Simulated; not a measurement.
# Bands of Zn₂SeS along high-symmetry lines

Zn₂SeS, tetragonal, space group P4̄m2 (No. 115); a = 3.861 Å and c = 5.460 Å. The bands below were computed with PBEsol (a plane-wave cutoff of 420 eV and 8 × 8 × 6 k-points). Dots are the computed points. Zero is the top of the valence band.

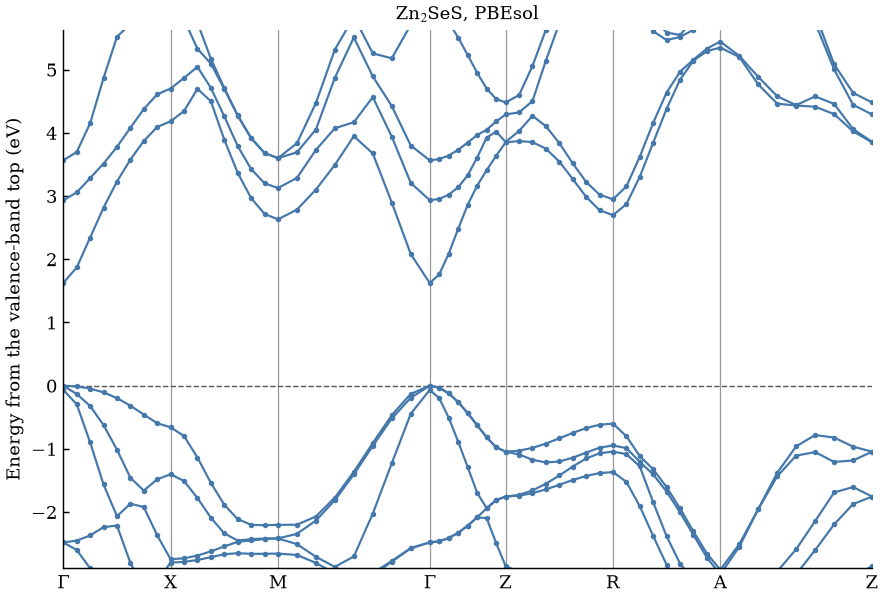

Both band edges lie at Γ on this path. The gap is 1.62 eV and direct on this path, to within 0.01 eV. PBEsol as a rule gives too small a gap, so the measured one is probably larger. The run leaves out spin–orbit coupling, which splits some of these bands by up to a few tenths of an eV. Whether Zn₂SeS takes this structure at room conditions isn't tested here.

| point | highest filled (eV) | lowest empty (eV) | difference (eV) |
| --- | --- | --- | --- |
| Γ | 0.00 | 1.62 | 1.62 |
| X | −0.66 | 4.18 | 4.84 |
| M | −2.20 | 2.63 | 4.83 |
| Z | −1.04 | 3.85 | 4.89 |
| R | −0.60 | 2.70 | 3.30 |
| A | −2.91 | 5.35 | 8.26 |

Some of these levels lie outside the frame of the plot.

What the underlying runs cost (PBEsol+D4, Zn2SeS, 4 atoms, k-mesh 8×8×6, cutoff 420 eV), all on 2 threads of AMD EPYC 9R45 (Zen 5), shared host:

| run | dense mesh | wall time |
| --- | --- | --- |
| cell relaxation | – | 5.5 s |
| SCF, dense-mesh levels and bands, from a saved state | 16×16×12 | 13 s |
